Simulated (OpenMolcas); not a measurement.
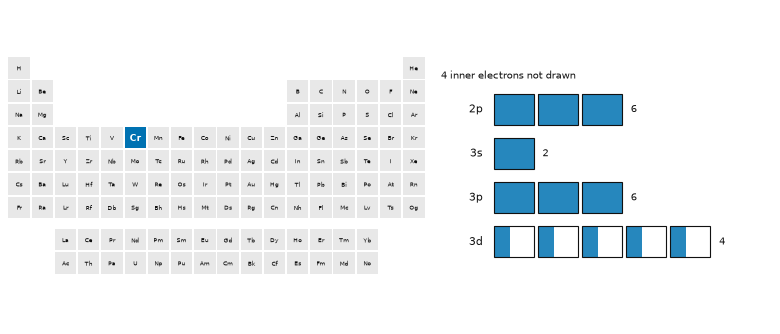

Fig. 1: Left, the place of chromium in the periodic table; right, the outer shells of the leading configuration of the lowest level: a box for each of the 2l + 1 orbitals, shaded by the share of the shell that is filled, with the electron count at the right.

# Multiconfigurational calculation for Cr²⁺ (part 1 of 2)

- system: Cr²⁺, among 4 point charges of −2 e at 2.13 Å, tetrahedron (Td), whose field is part of the energies.
- method: state-averaged CASSCF, active space 4 electrons in the shell 3d, basis ANO-RCC-VTZP, DKH2 scalar Hamiltonian, spin-orbit coupling by RASSI with atomic mean-field integrals (OpenMolcas)

## Input
```
&GATEWAY
Coord
1

Cr 0.0 0.0 0.0
Basis=ANO-RCC-VTZP
Group=NoSym
NoMove
AngMom=0.0 0.0 0.0
AMFI
XField
4 Angstrom 0
1.229756 1.229756 1.229756 -2.000000
1.229756 -1.229756 -1.229756 -2.000000
-1.229756 1.229756 -1.229756 -2.000000
-1.229756 -1.229756 1.229756 -2.000000
&SEWARD
&RASSCF
FileOrb=start.orb
Symmetry=1
Spin=5
nActEl=4 0 0
Inactive=9
Ras2=5
CIRoot=5 5 1
SDav=5
CIMx=300
Iter=120 100
PrWF=0.3
OrbListing=Nothing
MaxOrb=0
>>> COPY $Project.JobIph JOB001
&RASSCF
FileOrb=start.orb
Symmetry=1
Spin=3
nActEl=4 0 0
Inactive=9
Ras2=5
CIRoot=45 45 1
SDav=45
CIMx=300
Iter=120 100
PrWF=0.3
OrbListing=Nothing
MaxOrb=0
>>> COPY $Project.JobIph JOB002
&RASSCF
FileOrb=start.orb
Symmetry=1
Spin=1
nActEl=4 0 0
Inactive=9
Ras2=5
CIRoot=50 50 1
SDav=50
CIMx=300
Iter=120 100
PrWF=0.3
OrbListing=Nothing
MaxOrb=0
>>> COPY $Project.JobIph JOB003
&RASSI
NrOfJobIphs=3 5 45 50
1 2 3 4 5
1 2 3 4 5 6 7 8 9 10 11 12 13 14 15 16 17 18 19 20 21 22 23 24 25 26 27
28 29 30 31 32 33 34 35 36 37 38 39 40 41 42 43 44 45
1 2 3 4 5 6 7 8 9 10 11 12 13 14 15 16 17 18 19 20 21 22 23 24 25 26 27
28 29 30 31 32 33 34 35 36 37 38 39 40 41 42 43 44 45 46 47 48 49 50
IphNames
JOB001
JOB002
JOB003
EJob
SpinOrbit
DIPRint=1.0
SOCoupling=1000.0
Subsets=2
Property=9
'ANGMOM' 1 'ANGMOM' 2 'ANGMOM' 3 'MLTPL  1' 1 'MLTPL  1' 2 'MLTPL  1' 3
'AMFI' 1 'AMFI' 2 'AMFI' 3
SOProperty=3
'ANGMOM' 1 'ANGMOM' 2 'ANGMOM' 3
```

The file start.orb holds starting orbitals from an earlier step. A driver script formed the levels outside the program, from RASSI's spin-orbit matrix and the active-space energies, averaged over the components of each term or state.

Run as:
```bash
OMP_NUM_THREADS=1 MOLCAS_MEM=1689 MOLCAS_PROJECT=a pymolcas a.inp > a.log  # once for each step of the input, in one work folder
```

## The program's output (extracts)
```
--- SEWARD ---
Basis set label: CR.ANO-RCC...6S5P3D2F1G.

      Electronic valence basis set:
      ------------------
      Associated Effective Charge  24.000000 au
      Associated Actual Charge     24.000000 au
      Nuclear Model: Point charge

      Shell  nPrim  nBasis  Cartesian Spherical Contaminant
         s      21       6        X
         p      15       5        X
         d      10       3                 X
         f       6       2                 X
         g       4       1                 X
                  Relativistic Douglas-Kroll-Hess integrals:
                    - DKH order of Hamiltonian: 2
                    - DKH order of Properties : 0
                  Atomic mean-field integrals
--- RASSCF ---
Wave function specifications:
      -----------------------------

      Number of closed shell electrons          18
      Number of electrons in active shells       4
      Max number of holes in RAS1 space          0
      Max nr of electrons in RAS3 space          0
      Number of inactive orbitals                9
      Number of active orbitals                  5
      Number of secondary orbitals              45
      Spin quantum number                      2.0
      State symmetry                             1
Orbital specifications:
      -----------------------

      Symmetry species                           1
                                                 a
      Frozen orbitals                            0
      Inactive orbitals                          9
      Active orbitals                            5
      RAS1 orbitals                              0
      RAS2 orbitals                              5
      RAS3 orbitals                              0
      Secondary orbitals                        45
      Deleted orbitals                           0
      Number of basis functions                 59
      Number of CSFs                             5
      Number of root(s) required                 5
      Iter CI   SX   CI       RASSCF       Energy    max ROT     max BLB   max BLB  Level Ln srch  Step   QN
          iter iter root      energy       change     param      element    value   shift minimum  type update
 Nr of preliminary CI iterations:   1
      Total energies have been shifted. Add                -1000.00 au
        1   1   14    0   -52.76869106    0.00E+00  -1.23E-01*   9  23 1 -1.67E-01*  0.31   0.00    SX    NO
        2   1   14    0   -52.84518409   -7.65E-02*  3.22E-02    7  21 1  1.33E-01*  0.48   0.00    SX    NO
        3   1   13    0   -52.85546685   -1.03E-02*  1.53E-02    9  23 1 -3.92E-02*  0.41   0.00    SX    NO
        4   1   13    0   -52.85698754   -1.52E-03*  6.80E-03    9  23 1  1.98E-02*  0.44   0.00    SX    NO
        5   1   12    0   -52.85727016   -2.83E-04* -1.96E-03    9  23 1 -7.93E-03*  0.43   0.75    QN   YES
        6   1   11    0   -52.85732919   -5.90E-05* -1.34E-03   10  20 1  6.26E-04*  0.43   1.15    QN   YES
        7   1   10    0   -52.85733393   -4.74E-06*  6.46E-04   11  18 1  2.04E-04*  0.43   1.37    QN   YES
        8   1    9    0   -52.85733452   -5.93E-07*  4.45E-05   11  28 1 -5.57E-05   0.43   1.07    QN   YES
        9   1    7    0   -52.85733453   -9.40E-09  -1.21E-05   10  27 1 -1.20E-05   0.43   1.21    QN   YES
      Convergence after  9 iterations
       10   1    7    0   -52.85733453   -6.26E-10  -1.21E-05    8  22 1 -3.23E-06   0.43   1.21    QN   YES
      Natural orbitals and occupation numbers for root  1
      sym 1:   1.000000  -0.000000   1.000000   1.000000   1.000000
      Natural orbitals and occupation numbers for root  2
      sym 1:   1.000000   1.000000   1.000000   0.000000   1.000000
      Natural orbitals and occupation numbers for root  3
      sym 1:  -0.000000   1.000000   1.000000   1.000000   1.000000
::    RASSCF root number  1 Total energy:  -1052.85995835
::    RASSCF root number  2 Total energy:  -1052.85995835
::    RASSCF root number  3 Total energy:  -1052.85995835
::    RASSCF root number  4 Total energy:  -1052.85339880
::    RASSCF root number  5 Total energy:  -1052.85339880
--- RASSCF ---
Wave function specifications:
      -----------------------------

      Number of closed shell electrons          18
      Number of electrons in active shells       4
      Max number of holes in RAS1 space          0
      Max nr of electrons in RAS3 space          0
      Number of inactive orbitals                9
      Number of active orbitals                  5
      Number of secondary orbitals              45
      Spin quantum number                      1.0
      State symmetry                             1
Orbital specifications:
      -----------------------

      Symmetry species                           1
                                                 a
      Frozen orbitals                            0
      Inactive orbitals                          9
      Active orbitals                            5
      RAS1 orbitals                              0
      RAS2 orbitals                              5
      RAS3 orbitals                              0
      Secondary orbitals                        45
      Deleted orbitals                           0
      Number of basis functions                 59
      Number of CSFs                            45
      Number of root(s) required                45
      Iter CI   SX   CI       RASSCF       Energy    max ROT     max BLB   max BLB  Level Ln srch  Step   QN
          iter iter root      energy       change     param      element    value   shift minimum  type update
 Nr of preliminary CI iterations:   1
      Total energies have been shifted. Add                -1000.00 au
        1   1   12    0   -52.71996659    0.00E+00   1.83E-02   14  31 1 -1.69E-02*  0.43   0.00    SX    NO
        2   1   12    0   -52.72165700   -1.69E-03*  4.06E-03    9  23 1 -1.84E-02*  0.41   0.00    SX    NO
        3   1   11    0   -52.72188144   -2.24E-04* -3.49E-03   13  30 1 -2.48E-03*  0.41   0.00    SX    NO
        4   1   11    0   -52.72192199   -4.05E-05*  1.03E-03    9  23 1 -3.22E-03*  0.41   0.00    SX    NO
        5   1   10    0   -52.72193047   -8.48E-06*  9.64E-04    9  23 1  6.31E-04*  0.41   0.92    QN   YES
        6   1    9    0   -52.72193270   -2.23E-06*  3.92E-04    9  23 1  1.58E-04*  0.41   1.41    LS   YES
        7   1    8    0   -52.72193290   -2.05E-07* -1.04E-04   14  31 1  1.11E-04*  0.41   1.00    QN   YES
        8   1    6    0   -52.72193294   -3.92E-08* -4.63E-05   14  31 1  3.12E-05   0.41   1.34    QN   YES
        9   1    7    0   -52.72193295   -4.57E-09  -3.29E-06    9  23 1  6.32E-06   0.41   1.07    QN   YES
      Convergence after  9 iterations
       10   1    7    0   -52.72193295   -7.19E-11  -3.29E-06   13  30 1 -5.52E-07   0.41   1.07    QN   YES
      Natural orbitals and occupation numbers for root  1
      sym 1:   0.471747   0.638267   1.387727   0.341861   1.160398
      Natural orbitals and occupation numbers for root  2
      sym 1:   0.629844   0.342366   1.379897   0.479171   1.168722
      Natural orbitals and occupation numbers for root  3
      sym 1:   0.418611   0.343473   1.076563   0.692993   1.468359
::    RASSCF root number  1 Total energy:  -1052.77332969
::    RASSCF root number  2 Total energy:  -1052.77332969
::    RASSCF root number  3 Total energy:  -1052.77332969
::    RASSCF root number  4 Total energy:  -1052.77124528
::    RASSCF root number  5 Total energy:  -1052.77124528
::    RASSCF root number  6 Total energy:  -1052.77124528
::    RASSCF root number  7 Total energy:  -1052.76726643
::    RASSCF root number  8 Total energy:  -1052.76726643
::    RASSCF root number  9 Total energy:  -1052.76726643
::    RASSCF root number 10 Total energy:  -1052.76612234
::    RASSCF root number 11 Total energy:  -1052.76612234
::    RASSCF root number 12 Total energy:  -1052.75951811
::    RASSCF root number 13 Total energy:  -1052.75951811
::    RASSCF root number 14 Total energy:  -1052.75951811
::    RASSCF root number 15 Total energy:  -1052.75549770
::    RASSCF root number 16 Total energy:  -1052.75549770
::    RASSCF root number 17 Total energy:  -1052.75549770
::    RASSCF root number 18 Total energy:  -1052.75363518
::    RASSCF root number 19 Total energy:  -1052.75363518
::    RASSCF root number 20 Total energy:  -1052.75363518
::    RASSCF root number 21 Total energy:  -1052.75206857
::    RASSCF root number 22 Total energy:  -1052.74858515
::    RASSCF root number 23 Total energy:  -1052.74858515
::    RASSCF root number 24 Total energy:  -1052.74858515
::    RASSCF root number 25 Total energy:  -1052.74553339
::    RASSCF root number 26 Total energy:  -1052.74553339
::    RASSCF root number 27 Total energy:  -1052.74206367
::    RASSCF root number 28 Total energy:  -1052.74206367
::    RASSCF root number 29 Total energy:  -1052.74206367
::    RASSCF root number 30 Total energy:  -1052.74066756
--- RASSCF ---
Wave function specifications:
      -----------------------------

      Number of closed shell electrons          18
      Number of electrons in active shells       4
      Max number of holes in RAS1 space          0
      Max nr of electrons in RAS3 space          0
      Number of inactive orbitals                9
      Number of active orbitals                  5
      Number of secondary orbitals              45
      Spin quantum number                      0.0
      State symmetry                             1
Orbital specifications:
      -----------------------

      Symmetry species                           1
                                                 a
      Frozen orbitals                            0
      Inactive orbitals                          9
      Active orbitals                            5
      RAS1 orbitals                              0
      RAS2 orbitals                              5
      RAS3 orbitals                              0
      Secondary orbitals                        45
      Deleted orbitals                           0
      Number of basis functions                 59
      Number of CSFs                            50
      Number of root(s) required                50
      Iter CI   SX   CI       RASSCF       Energy    max ROT     max BLB   max BLB  Level Ln srch  Step   QN
          iter iter root      energy       change     param      element    value   shift minimum  type update
 Nr of preliminary CI iterations:   1
      Total energies have been shifted. Add                -1000.00 au
        1   1   12    0   -52.65526691    0.00E+00   9.06E-03   13  30 1 -8.11E-03*  0.41   0.00    SX    NO
        2   1   11    0   -52.65573774   -4.71E-04*  2.33E-03    8  23 1 -9.20E-03*  0.39   0.00    SX    NO
        3   1   11    0   -52.65580894   -7.12E-05* -2.25E-03    6  17 1 -1.40E-03*  0.40   0.00    SX    NO
        4   1   11    0   -52.65582428   -1.53E-05*  6.75E-04    8  23 1 -1.80E-03*  0.39   0.00    SX    NO
        5   1   10    0   -52.65582805   -3.78E-06*  7.19E-04    8  23 1  4.17E-04*  0.39   0.94    QN   YES
        6   1    9    0   -52.65582924   -1.18E-06*  3.40E-04    8  23 1  1.29E-04*  0.39   1.47    LS   YES
        7   1    9    0   -52.65582937   -1.37E-07*  5.12E-05   12  29 1  5.35E-05   0.39   1.00    QN   YES
        8   1    7    0   -52.65582939   -1.45E-08*  2.05E-05    6  16 1  1.88E-05   0.39   1.32    QN   YES
        9   1    4    0   -52.65582939   -1.43E-09   9.12E-07    8  23 1  3.33E-06   0.39   1.06    QN   YES
      Convergence after  9 iterations
       10   1    4    0   -52.65582939   -1.14E-11   9.12E-07   13  30 1 -2.30E-07   0.39   1.06    QN   YES
      Natural orbitals and occupation numbers for root  1
      sym 1:   1.766129   0.155914   0.155914   0.155914   1.766129
      Natural orbitals and occupation numbers for root  2
      sym 1:   1.686237   0.214402   0.894127   0.110609   1.094626
      Natural orbitals and occupation numbers for root  3
      sym 1:   1.685933   0.893792   0.214806   0.110538   1.094930
::    RASSCF root number  1 Total energy:  -1052.73500319
::    RASSCF root number  2 Total energy:  -1052.73128499
::    RASSCF root number  3 Total energy:  -1052.73128499
::    RASSCF root number  4 Total energy:  -1052.73128499
::    RASSCF root number  5 Total energy:  -1052.72764834
::    RASSCF root number  6 Total energy:  -1052.72764834
::    RASSCF root number  7 Total energy:  -1052.72764834
::    RASSCF root number  8 Total energy:  -1052.72294826
::    RASSCF root number  9 Total energy:  -1052.72294826
::    RASSCF root number 10 Total energy:  -1052.72133953
::    RASSCF root number 11 Total energy:  -1052.72110842
::    RASSCF root number 12 Total energy:  -1052.72110842
::    RASSCF root number 13 Total energy:  -1052.72110842
::    RASSCF root number 14 Total energy:  -1052.72015509
::    RASSCF root number 15 Total energy:  -1052.71788062
::    RASSCF root number 16 Total energy:  -1052.71788062
::    RASSCF root number 17 Total energy:  -1052.71788062
::    RASSCF root number 18 Total energy:  -1052.71548369
::    RASSCF root number 19 Total energy:  -1052.71548369
::    RASSCF root number 20 Total energy:  -1052.71110361
::    RASSCF root number 21 Total energy:  -1052.71110361
::    RASSCF root number 22 Total energy:  -1052.71110361
::    RASSCF root number 23 Total energy:  -1052.69305051
::    RASSCF root number 24 Total energy:  -1052.68639920
::    RASSCF root number 25 Total energy:  -1052.68639920
::    RASSCF root number 26 Total energy:  -1052.68639920
::    RASSCF root number 27 Total energy:  -1052.67989561
::    RASSCF root number 28 Total energy:  -1052.67989561
::    RASSCF root number 29 Total energy:  -1052.65865785
::    RASSCF root number 30 Total energy:  -1052.65665661
```

(Continued in part 2.) Outcome of the run: converged.

Run time: the OpenMolcas run behind this took 22 s on one thread of Intel Xeon 6975P-C (Granite Rapids). The host was shared with other jobs.
